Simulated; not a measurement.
Single-point calculation of Si16HF

- system: Si16HF (slab, 18 atoms in the cell)
- method: DFT PBE, scalar-relativistic, plane waves, PAW, PAW set soft_1, no spin polarisation

The structure derives from an entry of the Crystallography Open Database. Figures and captions count atoms from 1; the log counts them from 0 in places.

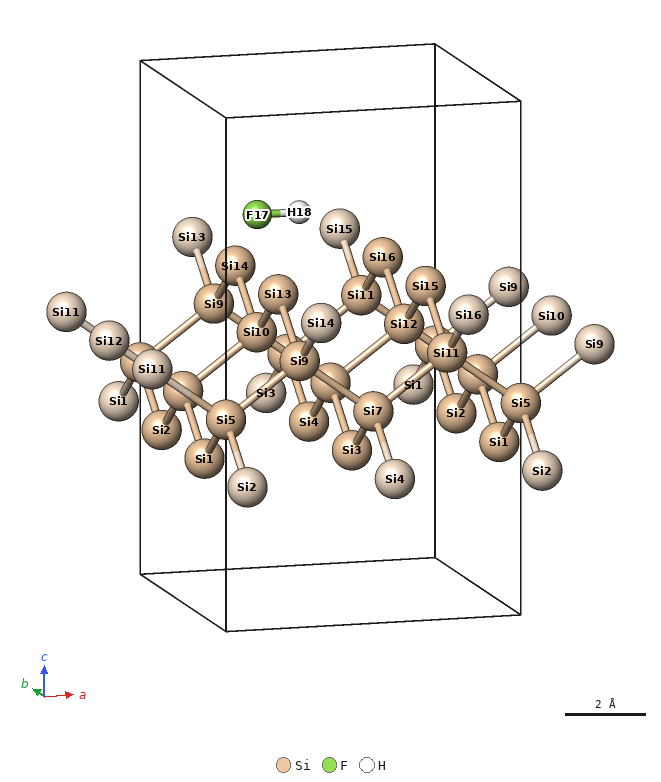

Fig. 1: The structure (ball-and-stick view of the cell of the calculation, with the vacuum cut short, seen slightly off an axis; neighbours outside the cell are drawn fainter; atoms are numbered from 1 in the order of the input). An atom can appear more than once, as a periodic image.

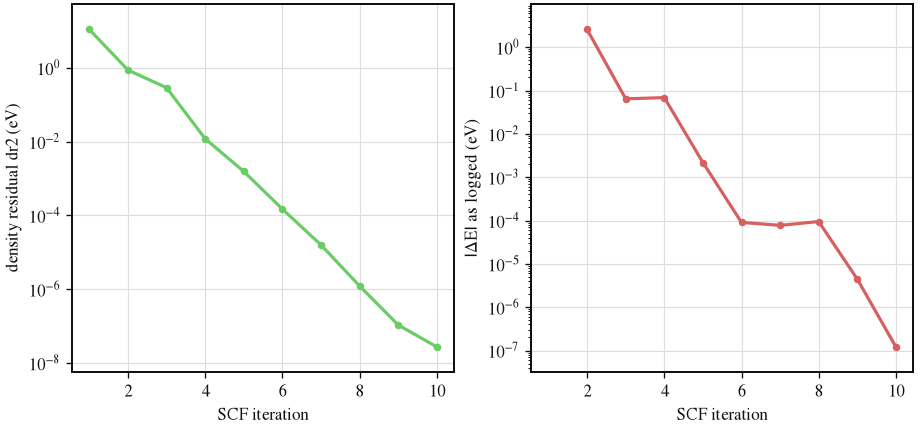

Fig. 2: Convergence of the self-consistent field: density residual dr2 and size of the energy change against the SCF iteration. The residual falls at every step.

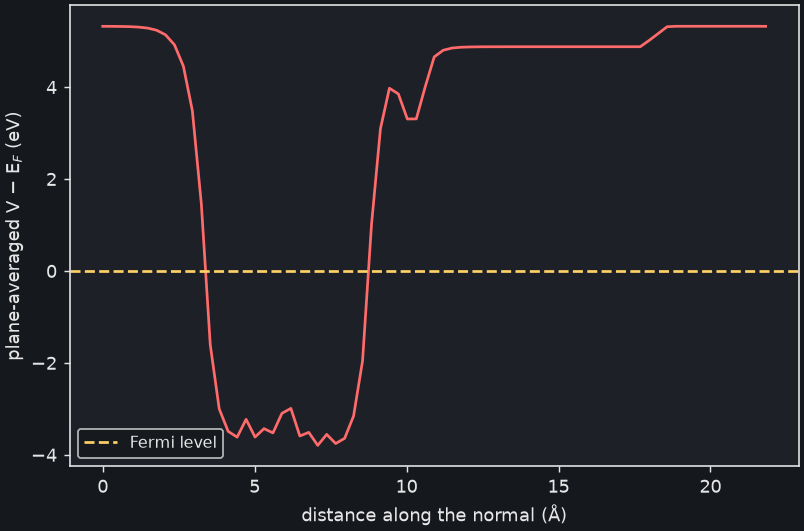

Fig. 3: Plane average of the electrostatic potential energy of an electron across the cell, from the Fermi level. The vacuum level lies 4.88 eV above the Fermi level on the upper side and 5.32 eV on the lower.

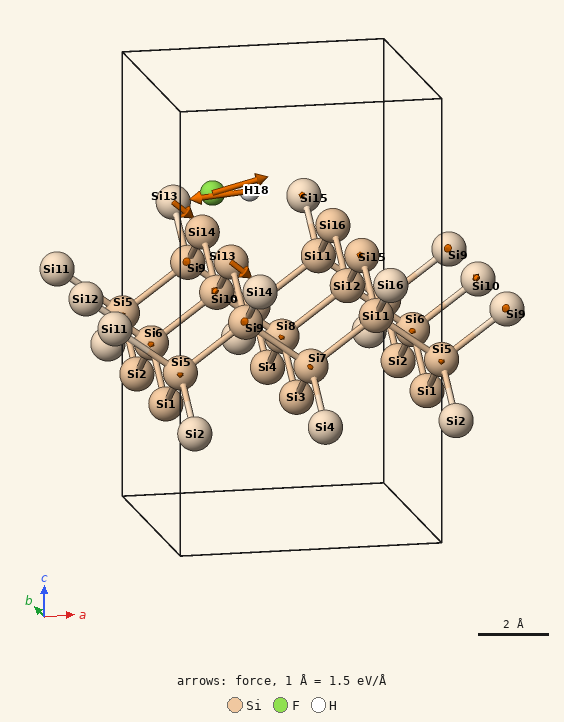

Fig. 4: Forces on the atoms as orange arrows (ball-and-stick view of the cell of the calculation, with the vacuum cut short, seen slightly off an axis; neighbours outside the cell are drawn fainter; atoms are numbered from 1 in the order of the input); the smallest are left out. The largest act on H18 (2.73 eV/Å); F17 (2.56 eV/Å); Si13 (1.24 eV/Å). The geometry is not a stationary point of this energy.

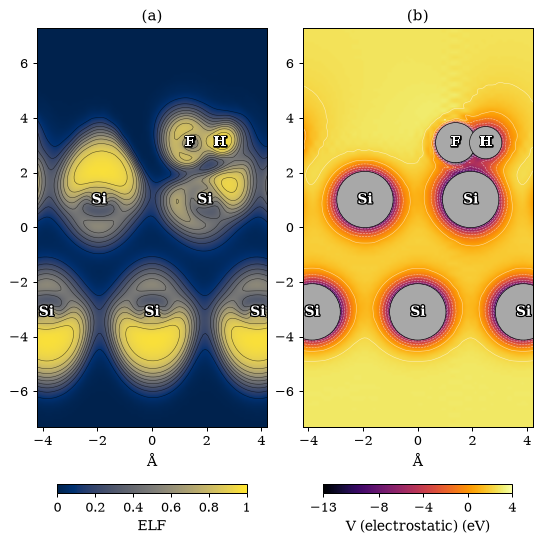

Fig. 5: (a) electron localisation function; (b) electrostatic potential (local pseudopotential plus Hartree) felt by an electron on the (010) plane of the calculation cell, a cut from vacuum to vacuum. Grey discs, where drawn, cover atomic cores. The section cuts through Si, F and H sites. F–H (1.10 Å): the ELF climbs to about 0.95 towards the hydrogen, as it does in any bond to H. The fields are those of the smooth PAW valence density.

The input that produced these results follows, with the program's output.

Input file:
```yaml
crystal:
  lattice:
    - [7.7350714036, 0.0, 0.0]
    - [0.0, 7.7350714036, 0.0]
    - [0.0, 0.0, 22.1115149105]
  atoms:
    - { symbol: Si, position: [0.0, 0.25, 0.1809012189] }
    - { symbol: Si, position: [0.0, 0.75, 0.1809012189] }
    - { symbol: Si, position: [0.5, 0.25, 0.1809012189] }
    - { symbol: Si, position: [0.5, 0.75, 0.1809012189] }
    - { symbol: Si, position: [0.0, 0.0, 0.2427414125] }
    - { symbol: Si, position: [0.0, 0.5, 0.2427414125] }
    - { symbol: Si, position: [0.5, 0.0, 0.2427414125] }
    - { symbol: Si, position: [0.5, 0.5, 0.2427414125] }
    - { symbol: Si, position: [0.25, 0.0, 0.3061985321] }
    - { symbol: Si, position: [0.25, 0.5, 0.3061985321] }
    - { symbol: Si, position: [0.75, 0.0, 0.3061985321] }
    - { symbol: Si, position: [0.75, 0.5, 0.3061985321] }
    - { symbol: Si, position: [0.25, 0.25, 0.3668457337] }
    - { symbol: Si, position: [0.25, 0.75, 0.3668457337] }
    - { symbol: Si, position: [0.75, 0.25, 0.3668457337] }
    - { symbol: Si, position: [0.75, 0.75, 0.3668457337] }
    - { symbol: F, position: [0.1789599318, 0.25, 0.4609143675] }
    - { symbol: H, position: [0.3210400682, 0.25, 0.4609143675] }
basis:
  ecutwfc: 420
kpoints:
  mp_grid: { grid: [4, 4, 1] }
hamiltonian:
  xc: pbe
  pseudopotentials: { kind: paw, paw: { folder: soft_1 } }
scf:
  occupations: { method: gaussian, width: 0.05 }
output:
  forces: true
  eigenvalues: true
  write_density: true
  write_potential: true
  elf: true
  volumetric_format: npy
efield:
  axis: 3
  dipole_correction: true
  ramp_width: 0.04
```

Launched with:
```bash
dft run input.yaml --threads 1 --pin off --max-ram 3072MiB --backend cpu --events-out ev --progress --plain --runs-dir out
```

What the program printed:
```
Engine: dft, aarch64-unknown-linux-gnu
Pseudopotentials: kind: paw
Pseudopotential: Si, paw, valence charge 4, recommended cutoff 420 eV (normal), [file]
Pseudopotential: F, paw, valence charge 7, recommended cutoff 420 eV (normal), [file]
Pseudopotential: H, paw, valence charge 1, recommended cutoff 420 eV (normal), [file]
Functional definition: PBE
  parameter kappa = 0.804
  parameter beta = 0.06672455060314922
  exchange = pbe_x(kappa = kappa, mu = beta*pi^2/3)
  correlation = pbe_c(beta = beta)
Crystal: 18 atoms, lattice volume = 1322.961 Å³
Basis set: ecut = 420 eV, 25797 PW (Γ), exchange–correlation on 108×108×300 points (8 copies of the dense FFT grid, shifted against one another)
Bands: 54, of which v1, the nominal top of the filled ones, is band 36 counted from 1 (35 counted from 0)
Symmetry: 2 space group operations
Space group: Pm (ITA 6), of the structure as read, at distance tolerance 1.1e-4 Å
k-points: 9 of 16 (time reversal used)
Non-local potential: Si, projectors of the file, l = 0: 2, l = 1: 2, l = 2: 1
Non-local potential: F, projectors of the file, l = 0: 2, l = 1: 2, l = 2: 1
Non-local potential: H, projectors of the file, l = 0: 2, l = 1: 1
PAW form: soft (Blöchl's): semilocal exchange-correlation on the pseudo side does not see the compensation charge
PAW one-centre angular grid: Si, 110 points (default); XC on 64 Gauss nodes
PAW one-centre angular grid: F, 110 points (default); XC on 64 Gauss nodes
PAW one-centre angular grid: H, 110 points (default); XC on 64 Gauss nodes
Initial density: superposition of atomic densities (neutral atoms: chi_scale 0, normalization atom)
Initial wavefunctions: pseudopotential atomic-orbital guess
Functional: x = pbe(κ = 0.804, μ = 0.2195149727645171), c = pbe(β = 0.06672455060314922)
SCF iter   1: F=—  HF=-10984.341722 eV  |F-HF|=—  |Δ(HF+E_count)|=         —  Δρ=2.29e-2  dr2=1.09e1  ethr=3.10e-3  p=-0.000 e·Å  D=-6.00e-8 V/Å  ΔV_dip=0.00 eV  dr2_dipole=1.22e-1  V_vac-E_F(+/−)=6.11/6.11 eV  ⟨swp⟩=10.6  Hψ=3196  notcnv=0  defer=24
efield: sawtooth ramp at fractional position 0.8009 (placed from the atoms, in the widest stretch of the axis that holds none; the zero of the levels goes with the place), width 0.0400; the density the first Hamiltonian is built on has a dipole p = -0.000 e·Å; the dipole correction subtracts the counter field D = -6.00e-8 V/Å, which shifts the + side's vacuum level by +0.00 eV against the − side's; the planar-averaged density in the ramp window peaks in size at 2.7e-7 e/Å³
preconditioner: auto → LDOS  [metal: Δε(μ)=0.022 eV  Ē_g=7.161 eV  σ=0.050 eV  W_gap=0.24  n_scr=102 (ndim 8)  ℏωp=8.5 eV  f_vac=0.590  D(μ)=10.32/eV (n_scr^D=48)  β→1.0]
SCF iter   2: F=—  HF=-10981.781277 eV  |F-HF|=—  |Δ(HF+E_count)|=    2.56e0  Δρ=8.53e-3  dr2=8.68e-1  ethr=3.10e-3  p=0.126 e·Å  D=1.73e-2 V/Å  ΔV_dip=-0.38 eV  dr2_dipole=6.45e-3  V_vac-E_F(+/−)=5.11/5.49 eV  ⟨swp⟩=3.2  Hψ=1009  notcnv=0  defer=101
SCF iter   3: F=—  HF=-10981.845577 eV  |F-HF|=—  |Δ(HF+E_count)|=   6.43e-2  Δρ=4.73e-3  dr2=2.88e-1  ethr=1.21e-3  p=0.123 e·Å  D=1.68e-2 V/Å  ΔV_dip=-0.37 eV  dr2_dipole=2.06e-3  V_vac-E_F(+/−)=5.03/5.40 eV  ⟨swp⟩=3.1  Hψ=925  notcnv=0  defer=100
SCF iter   4: F=—  HF=-10981.776957 eV  |F-HF|=—  |Δ(HF+E_count)|=   6.86e-2  Δρ=7.03e-4  dr2=1.19e-2  ethr=4.01e-4  p=0.144 e·Å  D=1.97e-2 V/Å  ΔV_dip=-0.44 eV  dr2_dipole=7.14e-6  V_vac-E_F(+/−)=4.92/5.36 eV  ⟨swp⟩=3.0  Hψ=934  notcnv=0  defer=99
SCF iter   5: F=—  HF=-10981.779141 eV  |F-HF|=—  |Δ(HF+E_count)|=   2.18e-3  Δρ=2.61e-4  dr2=1.55e-3  ethr=1.65e-5  p=0.147 e·Å  D=2.01e-2 V/Å  ΔV_dip=-0.44 eV  dr2_dipole=1.15e-5  V_vac-E_F(+/−)=4.89/5.34 eV  ⟨swp⟩=2.0  Hψ=753  notcnv=0  defer=99
SCF iter   6: F=—  HF=-10981.779232 eV  |F-HF|=—  |Δ(HF+E_count)|=   9.05e-5  Δρ=7.69e-5  dr2=1.48e-4  ethr=2.16e-6  p=0.147 e·Å  D=2.01e-2 V/Å  ΔV_dip=-0.44 eV  dr2_dipole=2.95e-7  V_vac-E_F(+/−)=4.88/5.33 eV  ⟨swp⟩=2.1  Hψ=678  notcnv=0  defer=99
SCF iter   7: F=—  HF=-10981.779309 eV  |F-HF|=—  |Δ(HF+E_count)|=   7.74e-5  Δρ=2.85e-5  dr2=1.58e-5  ethr=2.05e-7  p=0.147 e·Å  D=2.01e-2 V/Å  ΔV_dip=-0.45 eV  dr2_dipole=5.36e-8  V_vac-E_F(+/−)=4.88/5.32 eV  ⟨swp⟩=2.0  Hψ=696  notcnv=0  defer=99
SCF iter   8: F=—  HF=-10981.779404 eV  |F-HF|=—  |Δ(HF+E_count)|=   9.47e-5  Δρ=7.34e-6  dr2=1.22e-6  ethr=2.19e-8  p=0.147 e·Å  D=2.01e-2 V/Å  ΔV_dip=-0.45 eV  dr2_dipole=4.52e-8  V_vac-E_F(+/−)=4.88/5.32 eV  ⟨swp⟩=2.0  Hψ=711  notcnv=0  defer=99
SCF iter   9: F=—  HF=-10981.779408 eV  |F-HF|=—  |Δ(HF+E_count)|=   4.44e-6  Δρ=2.26e-6  dr2=1.07e-7  ethr=1.69e-9  p=0.147 e·Å  D=2.01e-2 V/Å  ΔV_dip=-0.45 eV  dr2_dipole=3.30e-9  V_vac-E_F(+/−)=4.88/5.32 eV  ⟨swp⟩=2.1  Hψ=698  notcnv=0  defer=99
SCF iter  10: F=-10981.779409 eV  HF=-10981.779408 eV  |F-HF|=1.78e-7  |Δ(HF+E_count)|=   1.21e-7  Δρ=8.76e-7  dr2=2.71e-8  ethr=1.39e-10  p=0.147 e·Å  D=2.01e-2 V/Å  ΔV_dip=-0.45 eV  dr2_dipole=1.23e-9  V_vac-E_F(+/−)=4.88/5.32 eV  ⟨swp⟩=25.4  Hψ=5227  notcnv=0
SCF 1 converged in 10 iterations: F = -10981.779409 eV  dr2 = 2.71e-8
  greatest PAW one-centre occupation: 0.935 electrons in one spin orbital (limit 2), on the F atom at site 16 (counted from 0), in its partial waves of l = 0
WARN: The output density's exchange-correlation potential varies sharply where the density is thin. Do not read a vacuum level from v_tot or v_xc, or from such a field of the output density. On a cell that repeats whose density bears no net charge and no dipole along the vacuum's axis use v_es (v_loc + v_h of the components); under efield.dipole_correction with no amplitude use v_es + v_field, which holds any external_charges[].barrier, or the levels of the report's work_function block, which leave it out; under a non-zero efield.amplitude the vacuum is tilted and has no level; on a cell that repeats and bears such a dipole with no correction it is tilted too, and efield.dipole_correction with no amplitude gives each side of its ramp a level where efield: is served; in a cell that repeats whose density bears a net charge (total_charge, or a fill off its count) it is curved and has none; of a slab under crystal.periodic whose density bears no net charge use v_es, which has a level on each side, short of where the two are joined; of another it falls or rises all the way out and has none; of a slab beside external_charges read slab_vacuum_level instead, which it has where they leave it neutral. The grid or the basis barely resolves most such structure, and the values can differ between equally converged runs; as a rule a tighter scf.convergence.dr2_threshold does not remove it. Where the density itself ripples (under the LDA too) a higher basis.ecutwfc lessens it. The files hold the spikes' plane waves up to the density's cutoff. Files: v_tot_of_output_density and the like, and their columns of v_z.tsv (output.write_potential); v_xc_of_output_density and the like, and their columns of v_comp_z.tsv (output.write_potential_components). Measured: with its Gaussian average of σ = 0.25 Å subtracted twice, the exchange-correlation potential is over 0.1 eV at 198 of the grid points where the equally averaged density (valence and model cores) is under 1e-3 e/Å³, and 0.379 eV at the most among them, at an averaged density of 9.4e-4 e/Å³. The input density's (outcome.potential() and, of a run that writes arrays, v_tot and v_xc) is over 0.1 eV, so measured, at 348 points of its own thin density, 0.381 eV at the most. See output.write_potential in the manual, Limitations
SCF converged after 10 iterations
Free energy (F): -10981.779409 eV
Harris-Foulkes:  -10981.779408 eV  (|F-HF|=1.78e-7)
Internal energy: -10981.767514 eV  (E = F + TS)
E sigma→0 (E₀):  -10981.773461 eV
Entropy (-TS):   -0.011894 eV (-0.661 meV/atom)
Fermi energy:    -2.264240 eV
Dipole field:    D = 0.020121 V/Å  (p = 0.147111 e·Å, saw-weighted, corrected)
Work function:   Φ+ = 4.8781 eV   Φ− = 5.3230 eV
Levels:          The Fermi level and band energies are counted from a zero that moves with the ramp; work functions are not
--- Per-component energies (eV) ---
  E_band       = -530.788655
  E_kinetic    = 817.729084
  E_local      = -15328.738275  (includes V_loc(G=0)·N_el)
  E_nonlocal   = 450.472937
  E_hartree    = 7231.544642
  E_xc         = -967.010106
  E_vxc        = -843.084262  (∫ρ·V_xc dr)
  E_paw        = -8382.539062  (= ΣΔE_a)
  E_vpaw       = -91.091862  (= ΣTr[D̂ρ^β])
  E_aug_tail   = 0.000715  (compensation charges beyond the density's cutoff)
  E_efield     = 0.001480  (sawtooth field / dipole correction)
  E_vefield    = 0.835424  (∫n·V_field dr)
  E_ewald      = 5196.771070
  E_smearing   = -0.011894  (= −TS)
  E_closure    = -0.000000  (closes the sum)
  Σ components = -10981.779409   (vs F -10981.779409, Δ=0.00e0)
--- Forces (eV/Å), atoms counted from 1 ---
  atom   1  Si     0.04204497     0.00000000     0.18322806
  atom   2  Si     0.00753067     0.00000000     0.17034879
  atom   3  Si     0.06044675     0.00000000     0.13265121
  atom   4  Si     0.00711065     0.00000000     0.14601678
  atom   5  Si    -0.02997170    -0.07170104    -0.22410624
  atom   6  Si    -0.02997170     0.07170104    -0.22410624
  atom   7  Si    -0.08954298     0.09269414    -0.14670030
  atom   8  Si    -0.08954298    -0.09269414    -0.14670030
  atom   9  Si    -0.17764477    -0.23337716     0.13984207
  atom  10  Si    -0.17764477     0.23337716     0.13984207
  atom  11  Si     0.00703119    -0.05197391     0.06419666
  atom  12  Si     0.00703119     0.05197391     0.06419666
  atom  13  Si     0.95305831     0.00000000    -0.78927606
  atom  14  Si    -0.03989978     0.00000000     0.07416631
  atom  15  Si    -0.24426785     0.00000000     0.06052451
  atom  16  Si     0.02773520     0.00000000    -0.02001165
  atom  17  F      2.48270197     0.00000000     0.60835535
  atom  18  H     -2.71619861     0.00000000    -0.23245365
  max |Σ_I F_I| component: 1.40e-5 eV/Å
--- Band table (eV; the first three rows and the last of 9) ---
  k-point 0: bands = ["-28.0367", "-13.0825", "-11.6709", "-11.6449", "-11.4008", "-11.3805", "-10.9663", "-10.0585", "-9.7307", "-9.6408", "-9.5339", "-8.9864", "-8.8078", "-8.5866", "-8.3490", "-8.0603", "-7.5665", "-7.3234", "-7.1737", "-5.1887", "-5.1483", "-4.4692", "-4.2258", "-4.0939", "-4.0171", "-3.8685", "-3.7032", "-3.5846", "-3.5260", "-3.3567", "-3.2740", "-3.2273", "-3.0948", "-2.8357", "-2.2910", "-2.1801", "-2.0449", "-1.8696", "-1.5202", "-1.3157", "-0.9579", "-0.5121", "-0.3623", "-0.1384", "0.1924", "0.3620", "0.4149", "0.4570", "0.4654", "0.5198", "0.6149", "0.9415", "1.1397", "1.3852"]
  k-point 1: bands = ["-28.0367", "-12.9548", "-12.0426", "-11.5718", "-11.3319", "-11.2468", "-10.8363", "-10.3767", "-10.2087", "-9.8818", "-9.4465", "-9.0451", "-8.3000", "-8.1330", "-8.1173", "-7.6830", "-7.3037", "-7.2547", "-7.1311", "-5.3551", "-5.3152", "-5.0185", "-4.8365", "-4.3998", "-4.2797", "-4.2115", "-3.9257", "-3.3810", "-3.3101", "-3.2297", "-3.1689", "-3.1167", "-3.0715", "-2.9507", "-2.5237", "-2.4483", "-2.2901", "-1.8313", "-1.6710", "-1.4779", "-0.8419", "-0.2738", "-0.0088", "0.1302", "0.2546", "0.4717", "0.6659", "0.9242", "0.9482", "1.0040", "1.4929", "1.5732", "1.5952", "1.6176"]
  k-point 2: bands = ["-28.0367", "-12.6043", "-12.5645", "-11.5239", "-11.0539", "-10.9397", "-10.8474", "-10.8418", "-10.4867", "-10.3455", "-9.3915", "-8.3706", "-8.2959", "-8.1994", "-7.4674", "-7.4423", "-7.4383", "-7.2464", "-5.8673", "-5.8061", "-5.3156", "-5.2573", "-5.2218", "-5.1989", "-5.1443", "-5.1331", "-3.6880", "-3.6775", "-3.0301", "-2.9314", "-2.9102", "-2.8910", "-2.8829", "-2.7317", "-2.3767", "-2.3578", "-2.2666", "-2.2262", "-2.2232", "-1.9254", "-0.5277", "-0.4633", "0.0164", "0.0454", "0.4218", "0.5799", "0.6711", "1.1927", "1.5259", "1.7116", "1.7704", "1.8077", "1.9982", "2.1077"]
  k-point 8: bands = ["-28.0367", "-12.1927", "-12.1005", "-12.0696", "-12.0622", "-11.4747", "-10.5754", "-10.2798", "-10.2503", "-10.2435", "-9.3116", "-8.2954", "-8.0525", "-8.0222", "-8.0193", "-7.7445", "-6.3680", "-6.3456", "-6.3414", "-6.2501", "-5.2302", "-5.1926", "-5.1530", "-5.1500", "-5.0858", "-5.0805", "-5.0653", "-5.0137", "-2.9029", "-2.8018", "-2.7857", "-2.7337", "-2.5583", "-2.5575", "-2.5354", "-2.3574", "-1.7400", "-1.6736", "-1.6514", "-1.5334", "-1.3204", "-1.3002", "-1.2949", "-1.2399", "0.6892", "1.6682", "1.6951", "1.7348", "1.9129", "2.1765", "2.2426", "2.2534", "2.2801", "2.3223"]
```

Summary:

| quantity | value |
| --- | --- |
| outcome | converged |
| electrons treated | 72 |
| free energy | −10981.7794 eV |
| work function, top face | 4.88 eV |
| work function, bottom face | 5.32 eV |
| Fermi energy | −2.264 eV |
| gap on the k-point mesh | none (metallic) |
| work function (upper face) | 4.88 eV |
| largest force (length of the vector) | 2.726 eV/Å |
| hardware | 1 thread of Arm Neoverse V2, 24 GiB of memory available, shared host |
| wall time | 83 s |
| peak memory | 1.2 GiB |

Notes:

The program warns: the exchange-correlation potential is rough where the density is thin.
